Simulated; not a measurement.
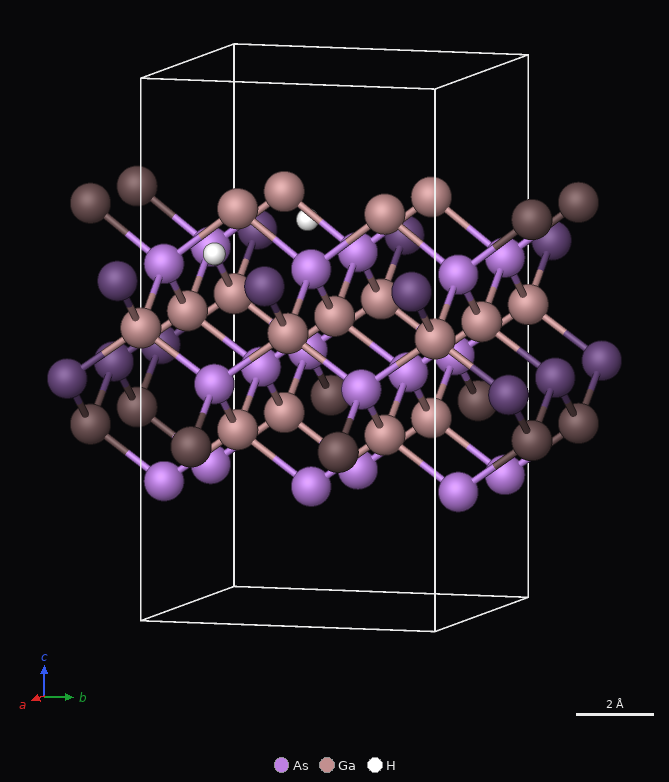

*The structure as given in the input (ball-and-stick view of the cell of the calculation, with the vacuum cut short, seen slightly off an axis; neighbours outside the cell are drawn fainter). An atom can appear more than once, as a periodic image.*

## Run report: Ga₁₂As₁₂H, geometry relaxation (part 1 of 5)

System: Ga₁₂As₁₂H (slab, 25 atoms in the cell).
Method: DFT PBE+D3(BJ), scalar-relativistic, plane waves, PAW, spin-polarised.

The structure derives from an entry of the Crystallography Open Database. The input holds or restrains some coordinates. Forces given for the steps count only the free coordinates.

Input:
```yaml
crystal:
  lattice:
    - [8.0267118909, 0.0, 0.0]
    - [0.0, 8.0267118909, 0.0]
    - [0.0, 0.0, 26.0946780109]
  atoms:
    - { symbol: As, position: [0.25, 0.5, 0.3257369183] }
    - { symbol: As, position: [0.25, 0.0, 0.3257369183] }
    - { symbol: As, position: [0.75, 0.5, 0.3257369183] }
    - { symbol: As, position: [0.75, 0.0, 0.3257369183] }
    - { symbol: Ga, position: [0.25, 0.25, 0.3801133548] }
    - { symbol: Ga, position: [0.25, 0.75, 0.3801133548] }
    - { symbol: Ga, position: [0.75, 0.25, 0.3801133548] }
    - { symbol: Ga, position: [0.75, 0.75, 0.3801133548] }
    - { symbol: As, position: [0.5, 0.75, 0.4344897913] }
    - { symbol: As, position: [0.5, 0.25, 0.4344897913] }
    - { symbol: As, position: [0.0, 0.75, 0.4344897913] }
    - { symbol: As, position: [0.0, 0.25, 0.4344897913] }
    - { symbol: Ga, position: [0.5, 0.5, 0.4880399364] }
    - { symbol: Ga, position: [0.5, 0.0, 0.4880399364] }
    - { symbol: Ga, position: [0.0, 0.5, 0.4880399364] }
    - { symbol: Ga, position: [0.0, 0.0, 0.4880399364] }
    - { symbol: As, position: [0.75, 0.0, 0.5437773991] }
    - { symbol: As, position: [0.75, 0.5, 0.5437773991] }
    - { symbol: As, position: [0.25, 0.0, 0.5437773991] }
    - { symbol: As, position: [0.25, 0.5, 0.5437773991] }
    - { symbol: Ga, position: [0.75, 0.75, 0.6018449994] }
    - { symbol: Ga, position: [0.75, 0.25, 0.6018449994] }
    - { symbol: Ga, position: [0.25, 0.75, 0.6018449994] }
    - { symbol: Ga, position: [0.25, 0.25, 0.6018449994] }
    - { symbol: H, position: [0.0, 0.25, 0.5650558886], spin: 1.0 }
basis:
  ecutwfc: 420
kpoints:
  mp_grid: { grid: [4, 4, 1] }
hamiltonian:
  xc: pbe
  dispersion: d3bj
scf:
  occupations: { method: gaussian, width: 0.05 }
output:
  forces: true
  eigenvalues: true
  populations: true
  write_density: true
  write_potential: true
  elf: true
  volumetric_format: npy
magnetization:
  spin_polarized: true
relax:
  adjacent_minimum: "off"
  f_tol: 0.03
  max_steps: 70
  constraints: [{ sites: [0, 1, 2, 3, 4, 5, 6, 7, 8, 9, 10, 11] }]
efield:
  axis: 3
  dipole_correction: true
```

Run on 8 threads of Intel Xeon @ 2.70GHz, 189 GiB of memory available, shared host.

Launched with:
```bash
dft run input.yaml --threads 8 --pin off --max-ram 22528MiB --backend cpu --events-out ev --progress --plain --runs-dir out
```

Log:
```
Engine: dft, x86_64-unknown-linux-gnu
Pseudopotentials: kind: paw
Pseudopotential: As, paw, valence charge 15, recommended cutoff 420 eV (normal), As.paw
Pseudopotential: Ga, paw, valence charge 13, recommended cutoff 420 eV (normal), Ga.paw
Pseudopotential: H, paw, valence charge 1, recommended cutoff 420 eV (normal), H.paw
Functional definition: PBE
  parameter kappa = 0.804
  parameter beta = 0.06672455060314922
  exchange = pbe_x(kappa = kappa, mu = beta*pi^2/3)
  correlation = pbe_c(beta = beta)
Crystal: 25 atoms, lattice volume = 1681.231 Å³
Basis set: ecut = 420 eV, 32775 PW (Γ), exchange–correlation on 108×108×360 points (8 copies of the dense FFT grid, shifted against one another)
Bands: 203, of which v1, the nominal top of the filled ones, is band 169 counted from 1 (168 counted from 0)
Symmetry: 4 space group operations
k-points: 9 of 16
Non-local potential: As, projectors of the file, l = 0: 2, l = 1: 2, l = 2: 3, l = 3: 1
Non-local potential: Ga, projectors of the file, l = 0: 2, l = 1: 2, l = 2: 3, l = 3: 1
Non-local potential: H, projectors of the file, l = 0: 2, l = 1: 1
PAW form: soft (Blöchl's): semilocal exchange-correlation on the pseudo side does not see the compensation charge
PAW one-centre angular grid: As, 590 points (default); XC on 64 Gauss nodes
PAW one-centre angular grid: Ga, 590 points (default); XC on 64 Gauss nodes
PAW one-centre angular grid: H, 110 points (default); XC on 64 Gauss nodes
Initial density: superposition of atomic densities (neutral atoms: chi_scale 0, normalization atom)
Starting moments: Σ|m| = 1 μB on 1 of 25 sites
Initial wavefunctions: pseudopotential atomic-orbital guess
Functional: x = pbe(κ = 0.804, μ = 0.2195149727645171), c = pbe(β = 0.06672455060314922)
SCF iter   1: F=—  HF=-103689.211290 eV  |F-HF|=—  |Δ(HF+E_count)|=         —  Δρ=1.03e-2 (↑9.86e-3 ↓1.03e-2)  dr2=3.49e1  dr2_m=7.07e-2  M=0.296 μB ∫|m|=0.742 μB  β_m=0.30  ethr=3.10e-3  p=-0.000 e·Å  D=-8.24e-8 V/Å  ΔV_dip=0.00 eV  dr2_dipole=1.29e1  V_vac-E_F(+/−)=5.87/5.87 eV  ⟨swp⟩=6.0  Hψ=14202  notcnv=0  defer=162
efield: sawtooth ramp at fractional position 0.9138 (placed from the atoms, in the widest stretch of the axis that holds none; the zero of the levels goes with the place), width 0.1000; the density the first Hamiltonian is built on has a dipole p = -0.000 e·Å; the dipole correction subtracts the counter field D = -8.24e-8 V/Å, which shifts the + side's vacuum level by +0.00 eV against the − side's; the planar-averaged density in the ramp window peaks in size at 3.5e-6 e/Å³
preconditioner: auto → LDOS  [metal: Δε(μ)=0.037 eV  Ē_g=13.336 eV  σ=0.050 eV  W_gap=0.40  n_scr=260 (ndim 8)  ℏωp=13.3 eV  f_vac=0.603  D(μ)=10.60/eV (n_scr^D=36)]
spin=Collinear: LDOS preconditioning applied to the charge; magnetization (m = ρ↑ − ρ↓) channel mixes plain (no charge-response kernel on spin).
SCF iter   2: F=—  HF=-103687.991508 eV  |F-HF|=—  |Δ(HF+E_count)|=    1.22e0  Δρ=8.24e-3 (↑6.83e-3 ↓8.24e-3)  dr2=1.34e1  dr2_m=9.89e-2  M=0.093 μB ∫|m|=0.514 μB  β_m=0.30  ethr=3.10e-3  p=0.127 e·Å  D=1.37e-2 V/Å  ΔV_dip=-0.36 eV  dr2_dipole=3.89e0  V_vac-E_F(+/−)=5.64/6.00 eV  ⟨swp⟩=2.1  Hψ=4403  notcnv=0  defer=498  κ⁻¹=1.0e0(r=1)
SCF iter   3: F=—  HF=-103687.224057 eV  |F-HF|=—  |Δ(HF+E_count)|=   7.67e-1  Δρ=4.73e-3 (↑3.18e-3 ↓4.73e-3)  dr2=2.98e0  dr2_m=7.96e-2  M=0.067 μB ∫|m|=0.403 μB  β_m=0.30  ethr=3.10e-3  p=0.296 e·Å  D=3.19e-2 V/Å  ΔV_dip=-0.83 eV  dr2_dipole=3.06e-2  V_vac-E_F(+/−)=5.16/5.99 eV  ⟨swp⟩=2.0  Hψ=3986  notcnv=0  defer=502  κ⁻¹=1.5e-2(r=2)
SCF iter   4: F=—  HF=-103687.145263 eV  |F-HF|=—  |Δ(HF+E_count)|=   7.88e-2  Δρ=3.34e-3 (↑2.48e-3 ↓3.34e-3)  dr2=1.64e0  dr2_m=5.36e-2  M=0.053 μB ∫|m|=0.352 μB  β_m=0.30  ethr=8.85e-4  p=0.279 e·Å  D=3.00e-2 V/Å  ΔV_dip=-0.78 eV  dr2_dipole=2.84e-1  V_vac-E_F(+/−)=5.02/5.80 eV  ⟨swp⟩=2.4  Hψ=4283  notcnv=0  defer=485  κ⁻¹=6.1e-3(r=3)
SCF iter   5: F=—  HF=-103687.030135 eV  |F-HF|=—  |Δ(HF+E_count)|=   1.15e-1  Δρ=2.53e-3 (↑2.53e-3 ↓1.28e-3)  dr2=3.05e-1  dr2_m=2.66e-2  M=0.170 μB ∫|m|=0.357 μB  β_m=0.30  ethr=4.87e-4  p=0.366 e·Å  D=3.94e-2 V/Å  ΔV_dip=-1.03 eV  dr2_dipole=3.89e-2  V_vac-E_F(+/−)=4.60/5.62 eV  ⟨swp⟩=3.0  Hψ=3988  notcnv=0  defer=485  κ⁻¹=4.3e-4(r=4)
SCF iter   6: F=—  HF=-103687.027655 eV  |F-HF|=—  |Δ(HF+E_count)|=   2.48e-3  Δρ=1.84e-3 (↑1.84e-3 ↓1.35e-3)  dr2=3.98e-1  dr2_m=2.40e-2  M=0.089 μB ∫|m|=0.283 μB  β_m=0.30  ethr=9.06e-5  p=0.416 e·Å  D=4.47e-2 V/Å  ΔV_dip=-1.17 eV  dr2_dipole=8.23e-2  V_vac-E_F(+/−)=4.53/5.69 eV  ⟨swp⟩=2.1  Hψ=4192  notcnv=0  defer=486  κ⁻¹=3.5e-4(r=5)
SCF iter   7: F=—  HF=-103687.012652 eV  |F-HF|=—  |Δ(HF+E_count)|=   1.50e-2  Δρ=1.15e-3 (↑1.15e-3 ↓1.14e-3)  dr2=6.01e-2  dr2_m=1.71e-2  M=0.050 μB ∫|m|=0.243 μB  β_m=0.30  ethr=9.06e-5  p=0.427 e·Å  D=4.60e-2 V/Å  ΔV_dip=-1.20 eV  dr2_dipole=1.83e-2  V_vac-E_F(+/−)=4.47/5.67 eV  ⟨swp⟩=2.0  Hψ=3999  notcnv=0  defer=486  κ⁻¹=1.3e-4(r=6)
SCF iter   8: F=—  HF=-103687.021790 eV  |F-HF|=—  |Δ(HF+E_count)|=   9.14e-3  Δρ=9.33e-4 (↑9.33e-4 ↓8.75e-4)  dr2=7.72e-3  dr2_m=1.16e-2  M=0.046 μB ∫|m|=0.214 μB  β_m=0.42  ethr=1.78e-5  p=0.449 e·Å  D=4.83e-2 V/Å  ΔV_dip=-1.26 eV  dr2_dipole=3.48e-4  V_vac-E_F(+/−)=4.42/5.68 eV  ⟨swp⟩=2.1  Hψ=3898  notcnv=0  defer=485
Mixer restart at iter 8: flushing history
spin-set hold released at iteration 8 (site moments contracting): the magnetisation degrees of freedom join the quasi-Newton model from the next iteration; the mixer history was flushed
SCF iter   9: F=—  HF=-103687.034022 eV  |F-HF|=—  |Δ(HF+E_count)|=   1.22e-2  Δρ=6.96e-4 (↑6.73e-4 ↓6.96e-4)  dr2=5.23e-3  dr2_m=6.68e-3  M=0.036 μB ∫|m|=0.178 μB  β_m=0.65  ethr=2.29e-6  p=0.450 e·Å  D=4.84e-2 V/Å  ΔV_dip=-1.26 eV  dr2_dipole=2.85e-4  V_vac-E_F(+/−)=4.42/5.68 eV  ⟨swp⟩=2.2  Hψ=4121  notcnv=0  defer=485
density mixer auto → msr1: a metal under ldos (density of states about μ 0.78 of a free-electron gas's, 260 screened modes)
SCF iter  10: F=—  HF=-103687.050192 eV  |F-HF|=—  |Δ(HF+E_count)|=   1.62e-2  Δρ=8.55e-5 (↑8.55e-5 ↓8.06e-5)  dr2=7.56e-4  dr2_m=6.20e-5  M=0.025 μB ∫|m|=0.092 μB  β_m=0.66  ethr=1.55e-6  p=0.453 e·Å  D=4.88e-2 V/Å  ΔV_dip=-1.27 eV  dr2_dipole=1.26e-4  V_vac-E_F(+/−)=4.43/5.70 eV  ⟨swp⟩=3.3  Hψ=5372  notcnv=0  defer=485
SCF iter  11: F=—  HF=-103687.050469 eV  |F-HF|=—  |Δ(HF+E_count)|=   2.78e-4  Δρ=5.56e-5 (↑4.03e-5 ↓5.56e-5)  dr2=3.51e-4  dr2_m=1.78e-5  M=0.033 μB ∫|m|=0.092 μB  β_m=0.83  ethr=2.24e-7  p=0.454 e·Å  D=4.88e-2 V/Å  ΔV_dip=-1.27 eV  dr2_dipole=5.19e-5  V_vac-E_F(+/−)=4.43/5.70 eV  ⟨swp⟩=2.1  Hψ=4537  notcnv=0  defer=487
SCF iter  12: F=—  HF=-103687.050590 eV  |F-HF|=—  |Δ(HF+E_count)|=   1.21e-4  Δρ=3.61e-5 (↑2.90e-5 ↓3.61e-5)  dr2=9.06e-5  dr2_m=9.87e-6  M=0.052 μB ∫|m|=0.114 μB  β_m=0.75  ethr=1.04e-7  p=0.454 e·Å  D=4.88e-2 V/Å  ΔV_dip=-1.27 eV  dr2_dipole=1.01e-5  V_vac-E_F(+/−)=4.43/5.70 eV  ⟨swp⟩=2.0  Hψ=5037  notcnv=0  defer=487
SCF iter  13: F=—  HF=-103687.050630 eV  |F-HF|=—  |Δ(HF+E_count)|=   3.93e-5  Δρ=3.51e-5 (↑3.23e-5 ↓3.51e-5)  dr2=1.71e-5  dr2_m=1.58e-5  M=0.067 μB ∫|m|=0.140 μB  β_m=0.87  ethr=6.68e-9  p=0.454 e·Å  D=4.89e-2 V/Å  ΔV_dip=-1.28 eV  dr2_dipole=2.82e-8  V_vac-E_F(+/−)=4.43/5.70 eV  ⟨swp⟩=19.4  Hψ=35136  notcnv=0
SCF iter  14: F=—  HF=-103687.050757 eV  |F-HF|=—  |Δ(HF+E_count)|=   1.27e-4  Δρ=4.16e-5 (↑4.16e-5 ↓4.02e-5)  dr2=1.27e-5  dr2_m=2.47e-5  M=0.089 μB ∫|m|=0.183 μB  β_m=0.72  ethr=5.06e-9  p=0.454 e·Å  D=4.89e-2 V/Å  ΔV_dip=-1.28 eV  dr2_dipole=3.61e-6  V_vac-E_F(+/−)=4.43/5.70 eV  ⟨swp⟩=16.1  Hψ=34610  notcnv=0
SCF iter  15: F=-103687.051358 eV  HF=-103687.051244 eV  |F-HF|=1.13e-4  |Δ(HF+E_count)|=   4.87e-4  Δρ=6.66e-5 (↑6.66e-5 ↓5.74e-5)  dr2=3.69e-5  dr2_m=5.79e-5  M=0.146 μB ∫|m|=0.302 μB  β_m=0.44  ethr=3.77e-9  p=0.455 e·Å  D=4.90e-2 V/Å  ΔV_dip=-1.28 eV  dr2_dipole=4.42e-6  V_vac-E_F(+/−)=4.43/5.70 eV  ⟨swp⟩=17.1  Hψ=40873  notcnv=0
SCF iter  16: F=-103687.052267 eV  HF=-103687.052036 eV  |F-HF|=2.32e-4  |Δ(HF+E_count)|=   7.91e-4  Δρ=8.29e-5 (↑8.29e-5 ↓7.49e-5)  dr2=1.74e-5  dr2_m=9.52e-5  M=0.203 μB ∫|m|=0.438 μB  β_m=0.57  ethr=3.77e-9  p=0.455 e·Å  D=4.90e-2 V/Å  ΔV_dip=-1.28 eV  dr2_dipole=1.56e-6  V_vac-E_F(+/−)=4.43/5.70 eV  ⟨swp⟩=12.3  Hψ=31663  notcnv=0
SCF iter  17: F=-103687.054265 eV  HF=-103687.053971 eV  |F-HF|=2.94e-4  |Δ(HF+E_count)|=   1.94e-3  Δρ=9.60e-5 (↑9.60e-5 ↓8.38e-5)  dr2=3.51e-5  dr2_m=1.22e-4  M=0.299 μB ∫|m|=0.691 μB  β_m=0.70  ethr=3.77e-9  p=0.455 e·Å  D=4.90e-2 V/Å  ΔV_dip=-1.28 eV  dr2_dipole=4.85e-7  V_vac-E_F(+/−)=4.43/5.71 eV  ⟨swp⟩=18.1  Hψ=43240  notcnv=0
SCF iter  18: F=-103687.055718 eV  HF=-103687.056916 eV  |F-HF|=1.20e-3  |Δ(HF+E_count)|=   2.94e-3  Δρ=9.50e-5 (↑9.24e-5 ↓9.50e-5)  dr2=1.16e-3  dr2_m=1.06e-4  M=0.417 μB ∫|m|=1.134 μB  β_m=0.97  ethr=3.77e-9  p=0.456 e·Å  D=4.91e-2 V/Å  ΔV_dip=-1.28 eV  dr2_dipole=4.00e-4  V_vac-E_F(+/−)=4.43/5.71 eV  ⟨swp⟩=4.9  Hψ=10232  notcnv=0  defer=1
SCF iter  19: F=-103687.050309 eV  HF=-103687.056840 eV  |F-HF|=6.53e-3  |Δ(HF+E_count)|=   7.56e-5  Δρ=1.82e-4 (↑1.77e-4 ↓1.82e-4)  dr2=5.49e-3  dr2_m=2.22e-4  M=0.317 μB ∫|m|=1.066 μB  β_m=0.19  ethr=3.77e-9  p=0.460 e·Å  D=4.96e-2 V/Å  ΔV_dip=-1.29 eV  dr2_dipole=2.00e-3  V_vac-E_F(+/−)=4.43/5.72 eV  ⟨swp⟩=4.2  Hψ=9147  notcnv=0  defer=9  recentre
SCF iter  20: F=-103687.055890 eV  HF=-103687.056742 eV  |F-HF|=8.52e-4  |Δ(HF+E_count)|=   9.81e-5  Δρ=2.05e-4 (↑2.05e-4 ↓1.74e-4)  dr2=2.08e-3  dr2_m=4.60e-4  M=0.385 μB ∫|m|=1.459 μB  β_m=0.98  ethr=3.77e-9  p=0.459 e·Å  D=4.94e-2 V/Å  ΔV_dip=-1.29 eV  dr2_dipole=1.46e-4  V_vac-E_F(+/−)=4.43/5.71 eV  ⟨swp⟩=5.0  Hψ=10187  notcnv=0  defer=27
SCF iter  21: F=-103687.034210 eV  HF=-103687.036936 eV  |F-HF|=2.73e-3  |Δ(HF+E_count)|=   1.98e-2  Δρ=7.89e-4 (↑7.89e-4 ↓5.21e-4)  dr2=1.89e-2  dr2_m=5.88e-3  M=0.280 μB ∫|m|=2.084 μB  β_m=0.98  ethr=3.77e-9  p=0.460 e·Å  D=4.95e-2 V/Å  ΔV_dip=-1.29 eV  dr2_dipole=3.39e-4  V_vac-E_F(+/−)=4.43/5.72 eV  ⟨swp⟩=5.1  Hψ=12204  notcnv=0  defer=329  recentre
SCF iter  22: F=-103687.057089 eV  HF=-103687.057662 eV  |F-HF|=5.73e-4  |Δ(HF+E_count)|=   2.07e-2  Δρ=7.14e-5 (↑7.14e-5 ↓6.84e-5)  dr2=5.04e-4  dr2_m=5.84e-5  M=0.356 μB ∫|m|=1.185 μB  β_m=0.93  ethr=3.77e-9  p=0.458 e·Å  D=4.93e-2 V/Å  ΔV_dip=-1.29 eV  dr2_dipole=1.77e-4  V_vac-E_F(+/−)=4.43/5.71 eV  ⟨swp⟩=5.4  Hψ=12661  notcnv=0  defer=275
SCF iter  23: F=-103687.057790 eV  HF=-103687.058452 eV  |F-HF|=6.62e-4  |Δ(HF+E_count)|=   7.90e-4  Δρ=1.03e-4 (↑5.94e-5 ↓1.03e-4)  dr2=5.81e-4  dr2_m=7.05e-5  M=0.327 μB ∫|m|=1.380 μB  β_m=0.86  ethr=3.77e-9  p=0.459 e·Å  D=4.94e-2 V/Å  ΔV_dip=-1.29 eV  dr2_dipole=2.15e-4  V_vac-E_F(+/−)=4.43/5.72 eV  ⟨swp⟩=4.0  Hψ=9708  notcnv=0  defer=160
SCF iter  24: F=-103687.056007 eV  HF=-103687.058581 eV  |F-HF|=2.57e-3  |Δ(HF+E_count)|=   1.29e-4  Δρ=1.25e-4 (↑9.28e-5 ↓1.25e-4)  dr2=2.25e-3  dr2_m=1.35e-4  M=0.295 μB ∫|m|=1.539 μB  β_m=0.86  ethr=3.77e-9  p=0.461 e·Å  D=4.96e-2 V/Å  ΔV_dip=-1.29 eV  dr2_dipole=7.94e-4  V_vac-E_F(+/−)=4.43/5.72 eV  ⟨swp⟩=4.0  Hψ=8770  notcnv=0  defer=146  recentre
SCF iter  25: F=-103687.057977 eV  HF=-103687.058501 eV  |F-HF|=5.24e-4  |Δ(HF+E_count)|=   8.02e-5  Δρ=6.48e-5 (↑4.76e-5 ↓6.48e-5)  dr2=4.33e-4  dr2_m=4.12e-5  M=0.315 μB ∫|m|=1.364 μB  β_m=0.93  ethr=3.77e-9  p=0.458 e·Å  D=4.93e-2 V/Å  ΔV_dip=-1.29 eV  dr2_dipole=1.80e-4  V_vac-E_F(+/−)=4.43/5.72 eV  ⟨swp⟩=4.0  Hψ=8689  notcnv=0  defer=146
SCF iter  26: F=-103687.058397 eV  HF=-103687.059062 eV  |F-HF|=6.66e-4  |Δ(HF+E_count)|=   5.61e-4  Δρ=4.97e-5 (↑3.88e-5 ↓4.97e-5)  dr2=6.07e-4  dr2_m=6.36e-6  M=0.239 μB ∫|m|=1.584 μB  β_m=0.74  ethr=3.77e-9  p=0.457 e·Å  D=4.92e-2 V/Å  ΔV_dip=-1.28 eV  dr2_dipole=1.51e-4  V_vac-E_F(+/−)=4.44/5.72 eV  ⟨swp⟩=4.2  Hψ=8795  notcnv=0  defer=146
SCF iter  27: F=-103687.058581 eV  HF=-103687.058997 eV  |F-HF|=4.16e-4  |Δ(HF+E_count)|=   6.52e-5  Δρ=3.66e-5 (↑3.66e-5 ↓2.38e-5)  dr2=3.73e-4  dr2_m=2.53e-6  M=0.221 μB ∫|m|=1.626 μB  β_m=0.75  ethr=3.77e-9  p=0.457 e·Å  D=4.91e-2 V/Å  ΔV_dip=-1.28 eV  dr2_dipole=9.36e-5  V_vac-E_F(+/−)=4.44/5.72 eV  ⟨swp⟩=3.0  Hψ=7382  notcnv=0  defer=242
SCF iter  28: F=-103687.058919 eV  HF=-103687.059030 eV  |F-HF|=1.10e-4  |Δ(HF+E_count)|=   3.25e-5  Δρ=1.97e-5 (↑1.97e-5 ↓1.52e-5)  dr2=1.07e-4  dr2_m=7.41e-7  M=0.230 μB ∫|m|=1.589 μB  β_m=0.82  ethr=3.77e-9  p=0.456 e·Å  D=4.91e-2 V/Å  ΔV_dip=-1.28 eV  dr2_dipole=2.14e-5  V_vac-E_F(+/−)=4.44/5.72 eV  ⟨swp⟩=3.0  Hψ=5777  notcnv=0  defer=252
SCF iter  29: F=-103687.058982 eV  HF=-103687.059027 eV  |F-HF|=4.41e-5  |Δ(HF+E_count)|=   3.00e-6  Δρ=1.40e-5 (↑1.40e-5 ↓7.00e-6)  dr2=4.07e-5  dr2_m=5.51e-7  M=0.231 μB ∫|m|=1.588 μB  β_m=0.79  ethr=3.77e-9  p=0.456 e·Å  D=4.91e-2 V/Å  ΔV_dip=-1.28 eV  dr2_dipole=9.73e-6  V_vac-E_F(+/−)=4.44/5.72 eV  ⟨swp⟩=2.0  Hψ=4976  notcnv=0  defer=252
SCF iter  30: F=-103687.059035 eV  HF=-103687.059037 eV  |F-HF|=2.36e-6  |Δ(HF+E_count)|=   1.08e-5  Δρ=2.86e-6 (↑2.86e-6 ↓2.66e-6)  dr2=1.93e-6  dr2_m=1.49e-8  M=0.240 μB ∫|m|=1.562 μB  ethr=3.77e-9  p=0.456 e·Å  D=4.91e-2 V/Å  ΔV_dip=-1.28 eV  dr2_dipole=6.57e-7  V_vac-E_F(+/−)=4.44/5.72 eV  ⟨swp⟩=14.8  Hψ=30697  notcnv=0
at 6 of the mixer's solves, the last at iteration 23, it left a direction of its history that read negative out of its fit and stepped the other way along it
SCF 1 converged in 30 iterations: F = -103687.059035 eV  dr2 = 1.93e-6
  greatest PAW one-centre occupation: 0.999 electrons in one spin orbital (limit 2), on the As atom at site 0 (counted from 0), in its partial waves of l = 2
relax step   1: F+E_penalty+E_count = -103687.05903499 eV  Δ(F+E_penalty+E_count) = +0.000e0 eV  max|allowed force component| = 1.116e0 eV/Å  Δτ_max = 0.0000 Å  (30 SCF iters, dr2 threshold 2.25e-5 eV, accepted)
Initial density: handed on by an earlier stage of this run
Starting moments: Σ|m| = 1 μB on 1 of 25 sites; this step starts from the density that it was given
Initial wavefunctions: those handed on with the density
iter 1 solved again at ethr=1.22e-4 eV; its pass at ethr=3.10e-3 eV (dr2=4.13e-1 eV) is discarded
```

Cost: the PBE+D3(BJ) relaxation behind this (25 atoms in its input) took 27 min of wall time on 8 threads of Intel Xeon at 2.7 GHz. The machine was shared, and the program was a development build.
